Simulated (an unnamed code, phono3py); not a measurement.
# CsBr (Pm-3m): lattice thermal conductivity, part 3 of 4

Wanted: κ(T), lifetimes and mean free paths for CsBr.

unnamed code; DFT LDA, scalar-relativistic, plane waves, PAW.

So far. Step 5 (Tight relaxation): The residual pressure is 0.0096 GPa, small enough for phonons. Step 6 (A first look at the harmonic spectrum): No mode is imaginary beyond numerical noise at the solved wavevectors. The relaxed cell has a = 4.139 Å (conventional setting).

The database entry behind the starting cell differs from later determinations by our own check (0.1 to 0.3 % short, probably kX units), so it need not match the best structure at ambient conditions.

### 7. Third-order constants and the Boltzmann equation

The supercell must be wider than twice the pair cutoff, and the number of displaced cells grows with the pairs inside it, which is where the cost lies.

Contents of input.yaml:

```yaml
crystal:
  lattice:
    - [4.1390197699, 0.0, 0.0]
    - [0.0, 4.1390197699, 0.0]
    - [0.0, 0.0, 4.1390197699]
  atoms:
    - { symbol: Cs, position: [0.0, 0.0, 0.0] }
    - { symbol: Br, position: [0.5, 0.5, 0.5] }
kpoints:
  mp_grid: { grid: [6, 6, 6] }
hamiltonian:
  xc: lda
scf:
  occupations: { method: fixed }
output:
  eigenvalues: true
phonons:
  method: fd
  dielectric: true
  qmesh: [6, 6, 6]
  temperatures: { t_max: 1000, t_step: 50 }
  qpath:
    path:
      - [[0.0, 0.0, 0.0], [0.0, 0.5, 0.0], [0.5, 0.5, 0.0], [0.0, 0.0, 0.0], [0.5, 0.5, 0.5], [0.0, 0.5, 0.0]]
      - [[0.5, 0.5, 0.5], [0.5, 0.5, 0.0]]
    npoints: 10
  third_order: { supercell: [3, 3, 3], pair_cutoff: 4.289 }
  lattice_thermal_conductivity:
    qmesh: [15, 15, 15]
    temperatures: [100.0, 150.0, 200.0, 300.0, 400.0, 500.0]
    isotope_mass_variance:
      - { species: Br, variance: 0.0001563 }
      - { species: Cs, variance: 0.0 }
```

The run is started by

```bash
dft run input.yaml --threads 8 --pin off --max-ram 16384MiB --backend cpu --events-out ev --progress --plain --runs-dir out
```

Numbers of over 12 decimals in the logs are rounded to 6 here.

Log:

```text
Warning: phonons.dielectric: true without phonons.rigid_motions: the static dielectric tensor ε⁰ will be withheld (ε∞, Z* and the rows of modes are given); for a crystal or a slab, whose only rigid motions are the translations, set phonons.rigid_motions: translations
[...]
Crystal: 12 atoms, lattice volume = 425.445 Å³
Basis set: ecut = 420 eV, 8257 PW (Γ), FFT grids on a1, a2, 3a2+a3
Bands: 60, of which v1, the nominal top of the filled ones, is band 48 counted from 1 (47 counted from 0)
Symmetry: 48 space group operations
k-points: 16 of 36
[...]
SCF iter   1: F=—  HF=-49214.300367 eV  |F-HF|=—  |Δ(HF+E_count)|=         —  Δρ=1.34e-8  dr2=3.60e-13  ethr=1.00e-12  ⟨swp⟩=3.0  Hψ=2440  notcnv=0
[...]
SCF iter   2: F=-49214.300367 eV  HF=-49214.300367 eV  |F-HF|=4.37e-11  |Δ(HF+E_count)|=  7.28e-12  Δρ=9.29e-9  dr2=1.14e-13  ethr=1.00e-12  ⟨swp⟩=3.2  Hψ=2518  notcnv=0
SCF 1 converged in 2 iterations: F = -49214.300367 eV  dr2 = 1.14e-13
[...]
Crystal: 2 atoms, lattice volume = 70.908 Å³
Basis set: ecut = 420 eV, 1357 PW (Γ), exchange–correlation on 60×60×60 points (8 copies of the dense FFT grid, shifted against one another)
Bands: 12, of which v1, the nominal top of the filled ones, is band 8 counted from 1 (7 counted from 0)
k-points: 40 of 216 (irreducible under 8 space group operations, time reversal used)
[...]
SCF iter   3: F=-8202.383395 eV  HF=-8202.383395 eV  |F-HF|=3.64e-11  |Δ(HF+E_count)|=  4.37e-11  Δρ=2.59e-7  dr2=5.38e-11  ethr=1.00e-12  ⟨swp⟩=5.8  Hψ=2129  notcnv=0
SCF 2 converged in 3 iterations: F = -8202.383395 eV  dr2 = 5.38e-11
[...]
Symmetry: 1 space group operations
k-points: 20 of 36 (time reversal used)
[...]
SCF iter   1: F=—  HF=-49214.300366 eV  |F-HF|=—  |Δ(HF+E_count)|=         —  Δρ=2.74e-5  dr2=1.03e-5  ethr=4.26e-9  ⟨swp⟩=4.0  Hψ=5288  notcnv=0  defer=109
eigensolver tolerance schedule calibrated: the retry pair's looser diagonalisation under-reported the residual by θ = 0.60 (0.10/decade); ethr = c·dr2/N_el runs at the constant in force after the calibration composes with the one it found (an armed cap, an earlier calibration), c = 9.5e-2
SCF iter   2: F=—  HF=-49214.300363 eV  |F-HF|=—  |Δ(HF+E_count)|=   2.91e-6  Δρ=1.04e-5  dr2=1.42e-6  ethr=4.26e-9  ⟨swp⟩=2.0  Hψ=1810  notcnv=0  defer=109
[...]
SCF iter   6: F=-49214.300362 eV  HF=-49214.300362 eV  |F-HF|=0.00e0  |Δ(HF+E_count)|=    0.00e0  Δρ=1.39e-8  dr2=1.45e-12  ethr=1.00e-12  ⟨swp⟩=6.0  Hψ=5818  notcnv=0
SCF 3 converged in 6 iterations: F = -49214.300362 eV  dr2 = 1.45e-12
[...]
SCF iter   6: F=-49214.300362 eV  HF=-49214.300362 eV  |F-HF|=0.00e0  |Δ(HF+E_count)|=  7.28e-12  Δρ=1.33e-8  dr2=7.45e-13  ethr=1.00e-12  ⟨swp⟩=5.9  Hψ=5444  notcnv=0
SCF 4 converged in 6 iterations: F = -49214.300362 eV  dr2 = 7.45e-13
[...]
Basis set: ecut = 420 eV, 8297 PW (Γ), FFT grids on a1, a2−a3, a2
Symmetry: 24 space group operations
SCF iter   1: F=—  HF=-49214.300378 eV  |F-HF|=—  |Δ(HF+E_count)|=         —  Δρ=1.21e-7  dr2=6.56e-11  ethr=1.00e-12  ⟨swp⟩=3.0  Hψ=2396  notcnv=0
[...]
SCF iter   2: F=-49214.300378 eV  HF=-49214.300378 eV  |F-HF|=7.28e-12  |Δ(HF+E_count)|=  2.18e-11  Δρ=5.49e-8  dr2=1.13e-11  ethr=1.00e-12  ⟨swp⟩=3.0  Hψ=3512  notcnv=0
SCF 5 converged in 2 iterations: F = -49214.300378 eV  dr2 = 1.13e-11
Symmetry: 2 space group operations
k-points: 16 of 36 (time reversal used)
[...]
SCF iter   6: F=-49214.300371 eV  HF=-49214.300371 eV  |F-HF|=1.46e-11  |Δ(HF+E_count)|=    0.00e0  Δρ=1.81e-8  dr2=1.93e-12  ethr=1.00e-12  ⟨swp⟩=6.6  Hψ=4790  notcnv=0
SCF 6 converged in 6 iterations: F = -49214.300371 eV  dr2 = 1.93e-12
[...]
SCF 7 converged in 6 iterations: F = -49214.300373 eV  dr2 = 9.89e-13
[...]
SCF 8 converged in 6 iterations: F = -49214.300371 eV  dr2 = 1.94e-12
[...]
SCF 9 converged in 6 iterations: F = -49214.300372 eV  dr2 = 6.77e-13
[...]
Basis set: ecut = 420 eV, 8281 PW (Γ), FFT grids on a1, a2+2a3, a3
[...]
SCF 10 converged in 2 iterations: F = -49214.300374 eV  dr2 = 1.33e-12
[...]
SCF 11 converged in 6 iterations: F = -49214.300368 eV  dr2 = 9.96e-13
[...]
SCF 12 converged in 6 iterations: F = -49214.300368 eV  dr2 = 7.75e-13
Basis set: ecut = 420 eV, 8311 PW (Γ)
[...]
SCF 13 converged in 2 iterations: F = -49214.300371 eV  dr2 = 1.30e-12
[...]
SCF 14 converged in 6 iterations: F = -49214.300366 eV  dr2 = 1.14e-12
[...]
SCF 15 converged in 6 iterations: F = -49214.300365 eV  dr2 = 9.82e-13
[...]
Basis set: ecut = 420 eV, 8317 PW (Γ), FFT grids on a1, a1+a2−a3, a1+a2
[...]
SCF 16 converged in 2 iterations: F = -49214.300365 eV  dr2 = 1.47e-11
[...]
SCF 17 converged in 6 iterations: F = -49214.300360 eV  dr2 = 1.00e-12
[...]
SCF 18 converged in 6 iterations: F = -49214.300360 eV  dr2 = 1.14e-12
[...]
SCF 19 converged in 6 iterations: F = -49214.300360 eV  dr2 = 1.03e-12
[...]
SCF 20 converged in 6 iterations: F = -49214.300359 eV  dr2 = 1.29e-12
Basis set: ecut = 420 eV, 8277 PW (Γ), FFT grids on a1, −2a1+a2−a3, a1+a3
[...]
SCF 21 converged in 2 iterations: F = -49214.300378 eV  dr2 = 1.57e-11
[...]
SCF 22 converged in 6 iterations: F = -49214.300373 eV  dr2 = 1.39e-12
[...]
SCF 23 converged in 6 iterations: F = -49214.300373 eV  dr2 = 1.12e-12
[...]
SCF 24 converged in 6 iterations: F = -49214.300373 eV  dr2 = 1.37e-12
[...]
SCF 25 converged in 6 iterations: F = -49214.300373 eV  dr2 = 8.54e-13
[...]
SCF iter   6: F=-221464.350219 eV  HF=-221464.350219 eV  |F-HF|=5.82e-11  |Δ(HF+E_count)|=  8.15e-10  Δρ=1.16e-7  dr2=4.15e-10  ethr=1.00e-12  ⟨swp⟩=5.0  Hψ=6464  notcnv=0
SCF 86 converged in 6 iterations: F = -221464.350219 eV  dr2 = 4.15e-10
[...]
SCF iter   6: F=-221464.349936 eV  HF=-221464.349936 eV  |F-HF|=4.66e-10  |Δ(HF+E_count)|=   2.24e-9  Δρ=1.55e-7  dr2=7.61e-10  ethr=1.00e-12  ⟨swp⟩=5.8  Hψ=9166  notcnv=0
SCF 87 converged in 6 iterations: F = -221464.349936 eV  dr2 = 7.61e-10
[...]
SCF iter   6: F=-221464.350152 eV  HF=-221464.350152 eV  |F-HF|=3.49e-10  |Δ(HF+E_count)|=  9.31e-10  Δρ=1.47e-7  dr2=6.62e-10  ethr=1.00e-12  ⟨swp⟩=5.0  Hψ=8642  notcnv=0
SCF 88 converged in 6 iterations: F = -221464.350152 eV  dr2 = 6.62e-10
[...]
SCF iter   6: F=-221464.349871 eV  HF=-221464.349871 eV  |F-HF|=1.75e-10  |Δ(HF+E_count)|=   1.34e-9  Δρ=1.28e-7  dr2=4.98e-10  ethr=1.00e-12  ⟨swp⟩=5.3  Hψ=6927  notcnv=0
SCF 89 converged in 6 iterations: F = -221464.349871 eV  dr2 = 4.98e-10
[...]
SCF iter   6: F=-221464.350237 eV  HF=-221464.350237 eV  |F-HF|=2.91e-11  |Δ(HF+E_count)|=  8.73e-11  Δρ=7.60e-8  dr2=1.36e-10  ethr=1.00e-12  ⟨swp⟩=4.5  Hψ=5558  notcnv=0
SCF 90 converged in 6 iterations: F = -221464.350237 eV  dr2 = 1.36e-10
[...]
SCF iter   6: F=-221464.349999 eV  HF=-221464.349999 eV  |F-HF|=0.00e0  |Δ(HF+E_count)|=  3.20e-10  Δρ=9.13e-8  dr2=2.06e-10  ethr=1.00e-12  ⟨swp⟩=5.0  Hψ=7997  notcnv=0
SCF 91 converged in 6 iterations: F = -221464.349999 eV  dr2 = 2.06e-10
[...]
SCF iter   6: F=-221464.349746 eV  HF=-221464.349746 eV  |F-HF|=5.82e-11  |Δ(HF+E_count)|=  3.20e-10  Δρ=9.29e-8  dr2=2.35e-10  ethr=1.00e-12  ⟨swp⟩=5.3  Hψ=6512  notcnv=0
SCF 92 converged in 6 iterations: F = -221464.349746 eV  dr2 = 2.35e-10
[...]
SCF iter   6: F=-221464.350237 eV  HF=-221464.350237 eV  |F-HF|=0.00e0  |Δ(HF+E_count)|=  4.07e-10  Δρ=8.32e-8  dr2=1.61e-10  ethr=1.00e-12  ⟨swp⟩=4.8  Hψ=5570  notcnv=0
SCF 93 converged in 6 iterations: F = -221464.350237 eV  dr2 = 1.61e-10
[...]
SCF iter   6: F=-221464.349996 eV  HF=-221464.349996 eV  |F-HF|=2.91e-11  |Δ(HF+E_count)|=  5.53e-10  Δρ=9.56e-8  dr2=2.17e-10  ethr=1.00e-12  ⟨swp⟩=5.1  Hψ=8122  notcnv=0
SCF 94 converged in 6 iterations: F = -221464.349996 eV  dr2 = 2.17e-10
[...]
SCF iter   6: F=-221464.349767 eV  HF=-221464.349767 eV  |F-HF|=8.73e-11  |Δ(HF+E_count)|=  2.91e-10  Δρ=9.47e-8  dr2=2.55e-10  ethr=1.00e-12  ⟨swp⟩=5.3  Hψ=6471  notcnv=0
SCF 95 converged in 6 iterations: F = -221464.349767 eV  dr2 = 2.55e-10
SCF converged after 2 iterations
Free energy (F): -49214.300367 eV
[...]
Internal energy: -49214.300367 eV  (E = F + TS)
E sigma→0 (E₀):  -49214.300367 eV
Fermi energy:    3.776670 eV
[...]
--- Band table (eV; the first three rows and the last of 16) ---
  k-point 0: bands = [... 44 lower, 3.7110, 3.7767, 3.7767, 3.7767, 8.3042, 8.3042, 8.3298, 8.8084, ... 8 higher]
  k-point 1: bands = [... 44 lower, 3.6975, 3.6975, 3.6975, 3.6975, 8.4997, 8.4997, 9.0165, 9.0165, ... 8 higher]
  k-point 2: bands = [... 44 lower, 3.5326, 3.5571, 3.6145, 3.6546, 8.9209, 9.0302, 9.0302, 9.2873, ... 8 higher]
  k-point 15: bands = [... 44 lower, 3.4262, 3.4262, 3.7110, 3.7110, 8.8084, 8.8084, 9.0988, 9.0988, ... 8 higher]
--- Phonons: 39 displaced members + 13 references (amplitude of the first 0.0025 Å, Σ member SCF iterations 219) ---
  ASR residual: 1.401e-3 → 0.000e0 eV/Å²; symmetrization residual: 6.537e-5 eV/Å²
  largest component of a force at the reference: 5.4e-28 eV/Å
  ASR residual per site (eV/Å²): 1.03e-4 1.40e-3
  Γ frequencies (cm⁻¹): 0.00 0.00 0.00 81.72 81.72 81.72
  Unit cell's response to a homogeneous field, on a k mesh of 6×6×6: 1 representative field direction (Σ response iterations 7)
  ε∞ (high-frequency dielectric tensor):
        3.380490    -0.000000    -0.000000
        0.000000     3.380490     0.000000
        0.000000     0.000000     3.380490
  ε⁰ (static dielectric tensor): not given — the deck does not say what the cell's rigid motions are, and on a molecule in a box or a wire the rigid rotations would enter the sum over the modes at Γ. For a crystal or a slab, whose only rigid motions are the translations, set phonons.rigid_motions: translations.
  Born effective charges Z* (e; rows j = field, columns β = displacement):
    site 0:
         1.33113    0.00000    0.00000
         0.00000    1.33113    0.00000
        -0.00000    0.00000    1.33113
    site 1:
        -1.33113   -0.00000   -0.00000
        -0.00000   -1.33113    0.00000
         0.00000    0.00000   -1.33113
  Z* charge neutrality: 1.379e-5 e pre-enforcement
  k-mesh period / interband length: 24.8 Å / 1.60 Å = 15.48 at k = (0.0000, 0.0000, 0.0000), direct gap 4.528 eV — 14 or more, which is no proof of convergence
  optical modes at Γ without the LO–TO term, one row a degenerate level:
      ω (cm⁻¹)  modes    IR ((D/Å)²/amu)
         81.72      3             2.4576
  optical modes at Γ + LO–TO along q̂ = [1.0000, 0.0000, 0.0000]:
      ω (cm⁻¹)  modes    IR ((D/Å)²/amu)
         81.72      2             1.6384
        118.18      1             0.8192
  optical modes at Γ + LO–TO along q̂ = [0.0000, 1.0000, 0.0000]:
      ω (cm⁻¹)  modes    IR ((D/Å)²/amu)
         81.72      2             1.6384
        118.18      1             0.8192
  optical modes at Γ + LO–TO along q̂ = [0.0000, 0.0000, 1.0000]:
      ω (cm⁻¹)  modes    IR ((D/Å)²/amu)
         81.72      2             1.6384
        118.18      1             0.8192
--- Phonons (by wavevector): 20 wavevectors in 13 supercells ---
  supercell 1 (6 cells, vectors [1, 0, 0], [0, 1, -1], [0, 0, 6] in multiples of the cell's): 2 displaced members by 0.0025 Å; free energy -49214.300367 eV; taken off its force constants: by the sum rule 1.4e-3, by the symmetrisation 5.8e-5 eV/Å²
  symmetry images taken by strict's conditions (phonons.symmetry_images: auto; settled by no image being taken that strict refuses)
[...]
q = [0.0000, 0.0000, 0.0000] (star 1, supercell 1; hermiticity 1.16e-16, symmetrization 1.48e-6): -0.00 0.00 0.00 81.72 81.72 81.72
[...]
joined force constants: q→R imaginary residual 1.76e-16
[...]
--- Third-order force constants: 41 member SCFs in a 3×3×3 supercell (pair cutoff 4.289 Å, amplitude 0.03 Å, SCF threshold 1.00e-9 eV, Σ member SCF iterations 248) ---
[...]
sum-rule residual: 5.628e-2 → 2.262e-15 eV/Å³; symmetrization residual: 2.696e-3 eV/Å³; largest sum-rule correction relative to its orbit: 1.373e-1, on the orbit of the block of home site 0 with site 0 of cell (-1, 0, 0) and site 0 of cell (-1, 0, 0), whose norm before the correction was 4.597e-1 eV/Å³
--- Lattice thermal conductivity: 15×15×15 mesh (120 irreducible points), tetrahedron method ---
  three-phonon and isotope scattering only; four-phonon, boundary and, in a metal, phonon-electron scattering are left out
  each conductivity is what the modes' populations carry and what the coherences between them add
  conductivity (a third of the tensor's trace), W/(m K), in the relaxation-time approximation and from the full solution:
       T (K)   relaxation time   full solution  iterations             ending  least Ritz value
      100.00            5.5594          5.7869           8          converged          6.142e-1
      150.00            3.6970          3.8484           8          converged          6.121e-1
      200.00            2.7788          2.8925           8          converged          6.109e-1
      300.00            1.8660          1.9421           8          converged          6.098e-1
      400.00            1.4116          1.4687           8          converged          6.092e-1
      500.00            1.1398          1.1856           8          converged          6.088e-1
```

Wall time 35 min (8 threads of Intel Xeon at 2.70GHz, shared host); peak memory 14 GiB; 4.2 h of CPU time.

This step gave:

```yaml
zero_point_energy: 0.02514 eV/cell
highest_frequency: 118.2 cm⁻¹
kappa_at_300_k_relaxation_time: 1.866 W/m/K
kappa_at_300_k_full_solution: 1.942 W/m/K
dipole_term: run
mean_free_path_at_half_of_kappa: 17.5 nm
share_of_kappa_above_the_three_lowest_branches: 0.097
third_order_blocks: 230
periodic_aliases_dropped: 12
largest_relative_sum_rule_correction: 0.1373
displaced_cells_third_order: 41
```

LO-TO term included. Phonon branches along the path, in cm⁻¹:

| point | branch 1 | branch 2 | branch 3 | branch 4 | branch 5 | branch 6 |
| --- | --- | --- | --- | --- | --- | --- |
| Γ | 0 | 0 | 0 | 82 | 82 | 118 |
| X | 47 | 47 | 70 | 70 | 81 | 99 |
| M | 43 | 49 | 49 | 64 | 93 | 93 |
| Γ | 0 | 0 | 0 | 82 | 82 | 118 |
| R | 63 | 63 | 63 | 87 | 87 | 87 |
| X | 47 | 47 | 70 | 70 | 81 | 99 |
| jump to R | 63 | 63 | 63 | 87 | 87 | 87 |
| M | 43 | 49 | 49 | 64 | 93 | 93 |

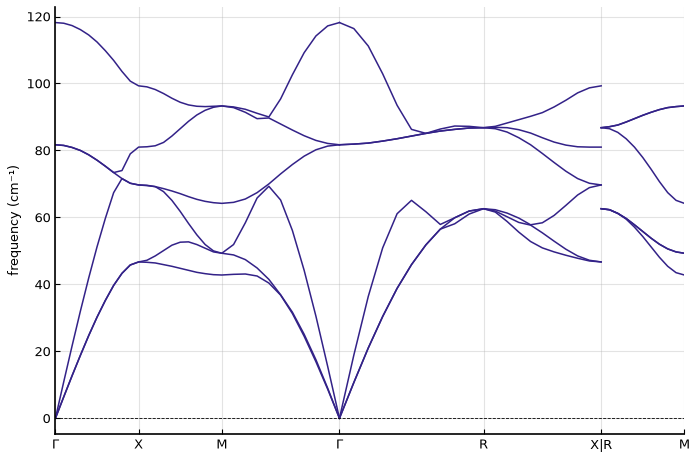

Phonon branches along the path.

W/m/K. Kappa, by row:

| T (K) | RTA xx | RTA yy | RTA zz | full xx | full yy | full zz | coherence part xx | coherence part yy | coherence part zz | ending | iterations | least Ritz value |
| --- | --- | --- | --- | --- | --- | --- | --- | --- | --- | --- | --- | --- |
| 100 | 5.559 | 5.559 | 5.559 | 5.787 | 5.787 | 5.787 | 0.02221 | 0.02221 | 0.02221 | converged | 8 | 0.614 |
| 150 | 3.697 | 3.697 | 3.697 | 3.848 | 3.848 | 3.848 | 0.02698 | 0.02698 | 0.02698 | converged | 8 | 0.612 |
| 200 | 2.779 | 2.779 | 2.779 | 2.892 | 2.892 | 2.892 | 0.03019 | 0.03019 | 0.03019 | converged | 8 | 0.611 |
| 300 | 1.866 | 1.866 | 1.866 | 1.942 | 1.942 | 1.942 | 0.03465 | 0.03465 | 0.03465 | converged | 8 | 0.61 |
| 400 | 1.412 | 1.412 | 1.412 | 1.469 | 1.469 | 1.469 | 0.03798 | 0.03798 | 0.03798 | converged | 8 | 0.609 |
| 500 | 1.14 | 1.14 | 1.14 | 1.186 | 1.186 | 1.186 | 0.04078 | 0.04078 | 0.04078 | converged | 8 | 0.609 |

Table of lattice thermal conductivity by temperature:

| temperature (K) | RTA xx (W/m/K) | full xx (W/m/K) |
| --- | --- | --- |
| 100 | 5.56 | 5.79 |
| 150 | 3.70 | 3.85 |
| 200 | 2.78 | 2.89 |
| 300 | 1.87 | 1.94 |
| 400 | 1.41 | 1.47 |
| 500 | 1.14 | 1.19 |

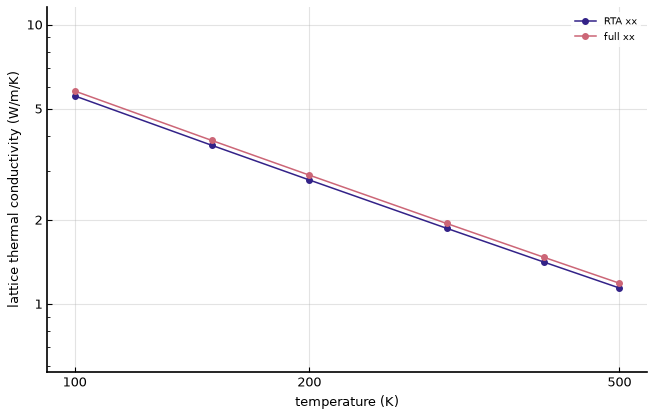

Lattice thermal conductivity against temperature.

Phonopy on the run's constants, 13x13x13 mesh, Gaussian sigma 2.0 cm⁻¹. The modes by wavenumber; read off at these points; values in 1/cm⁻¹/cell:

| wavenumber (cm⁻¹) | Br | Cs |
| --- | --- | --- |
| -10.0 | 0 | 0 |
| 0.0 | 1.0e-4 | 1.7e-4 |
| 10.0 | 5.9e-4 | 0.00102 |
| 20.0 | 0.00254 | 0.00481 |
| 30.0 | 0.00608 | 0.0137 |
| 40.0 | 0.0116 | 0.0435 |
| 45.9 | 0.0152 | 0.102 |
| 50.0 | 0.0164 | 0.0922 |
| 60.0 | 0.0143 | 0.0629 |
| 70.0 | 0.0584 | 0.0233 |
| 80.0 | 0.0712 | 0.0264 |
| 90.0 | 0.103 | 0.0238 |
| 100.0 | 0.0213 | 0.00425 |
| 110.0 | 0.00643 | 0.00302 |
| 120.0 | 3.2e-4 | 1.9e-4 |
| 130.0 | 0 | 0 |

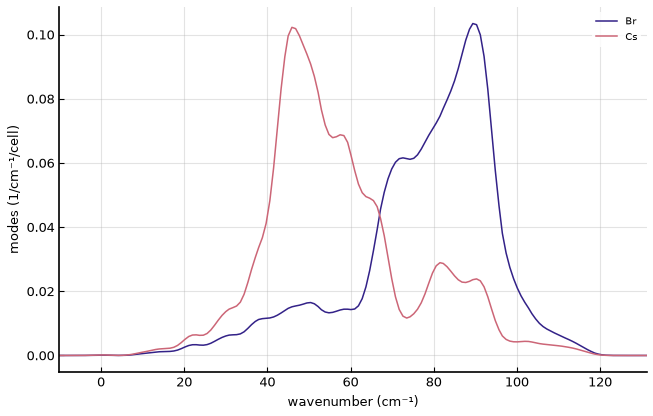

Modes, plotted against wavenumber.

Distinct triplets, nearest first. Third order norms, by row:

| sites | side 1 (Å) | side 2 (Å) | side 3 (Å) | norm of the 27 components (eV/Å³) |
| --- | --- | --- | --- | --- |
| Cs-Cs-Cs | 0 | 0 | 0 | 0 |
| Br-Br-Br | 0 | 0 | 0 | 0 |
| Cs-Br-Br | 0 | 3.58 | 3.58 | 2.49 |
| Cs-Br-Cs | 0 | 3.58 | 3.58 | 2.499 |
| Cs-Br-Br | 3.58 | 3.58 | 4.14 | 0.048 |
| Cs-Br-Cs | 3.58 | 3.58 | 4.14 | 0.069 |
| Cs-Cs-Cs | 0 | 4.14 | 4.14 | 0.467 |
| Br-Br-Br | 0 | 4.14 | 4.14 | 0.411 |

Born charge (rows field, columns displacement) (e), principal values of the symmetric part by kind of site:

| atom | atoms with these values | low | middle | high | mean |
| --- | --- | --- | --- | --- | --- |
| Cs1 | 1 | 1.33 | 1.33 | 1.33 | 1.33 |
| Br2 | 1 | -1.33 | -1.33 | -1.33 | -1.33 |

In full for Br2:

```
-1.33  0.00  0.00
 0.00 -1.33  0.00
 0.00  0.00 -1.33
```

RTA, 300 K. Kappa by branch, by row:

| branch (by rank) | mean frequency (THz) | mean rms speed (km/s) | median lifetime (ps) | share of kappa |
| --- | --- | --- | --- | --- |
| 1 | 1.31 | 0.69 | 2.51 | 0.301 |
| 2 | 1.38 | 0.79 | 4.56 | 0.139 |
| 3 | 1.81 | 0.88 | 8.3 | 0.463 |
| 4 | 2.25 | 0.62 | 3.34 | 0.05 |
| 5 | 2.54 | 0.54 | 1.88 | 0.031 |
| 6 | 2.86 | 0.57 | 1.11 | 0.017 |

Table of spectral kappa at 300 K by frequency; read off at these points; values in W/m/K/THz:

| frequency (THz) | relaxation time (W/m/K/THz) | full solution (W/m/K/THz) |
| --- | --- | --- |
| 0.05 | 0 | 0 |
| 0.35 | 3.27 | 3.26 |
| 0.45 | 2.00 | 2.00 |
| 0.65 | 0.596 | 0.602 |
| 0.85 | 0.472 | 0.532 |
| 1.25 | 0.428 | 0.466 |
| 1.65 | 1.61 | 1.69 |
| 1.75 | 1.68 | 1.74 |
| 1.95 | 0.890 | 0.934 |
| 2.35 | 0.294 | 0.339 |
| 2.75 | 0.0589 | 0.0406 |
| 3.15 | 0.0475 | 0.0527 |
| 3.55 | 8.6e-6 | -1.0e-4 |

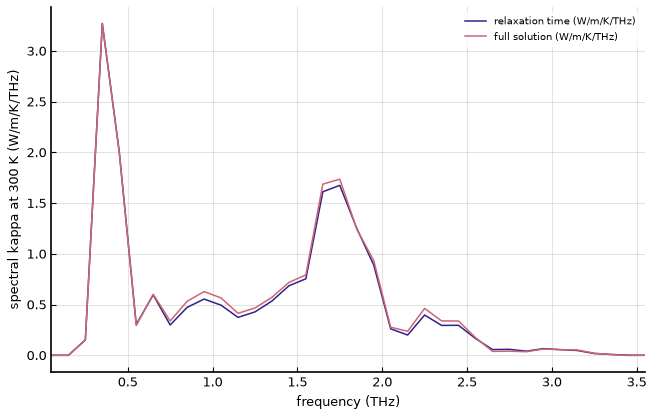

Spectral kappa at 300 K, plotted against frequency.

Relaxation-time solution. Table of share of κ carried by shorter paths by mean free path:

| mean free path (nm) | 100 K | 300 K | 500 K |
| --- | --- | --- | --- |
| 0.316 | 0 | 0.001 | 0.004 |
| 0.681 | 0 | 0.006 | 0.022 |
| 1.47 | 0.003 | 0.037 | 0.081 |
| 3.16 | 0.016 | 0.134 | 0.223 |
| 4.64 | 0.035 | 0.2 | 0.289 |
| 10 | 0.128 | 0.364 | 0.49 |
| 21.5 | 0.255 | 0.557 | 0.665 |
| 46.4 | 0.455 | 0.696 | 0.707 |
| 100 | 0.628 | 0.706 | 0.727 |
| 215 | 0.691 | 0.726 | 0.727 |
| 316 | 0.691 | 0.726 | 0.727 |
| 681 | 0.712 | 0.826 | 1 |
| 1470 | 0.712 | 1 | 1 |
| 3160 | 1 | 1 | 1 |

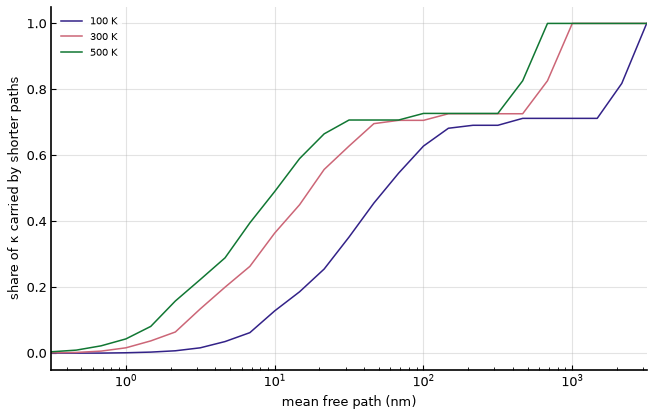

Share of κ carried by shorter paths, plotted against mean free path.

(Part 3 of 4 ends here.)

[Logs are printed without paths, hosts, clocks, repeated set-up lines and the standing remarks that a program may print on its own settings, such as how far it seeks lower states.]

[Hosts, paths, dates, database ids (printed as entryN), source tags and the programs' standing remarks are cut or masked in the printed files.]

[A step with changed settings may run another functional than the one named; its input shows which.]
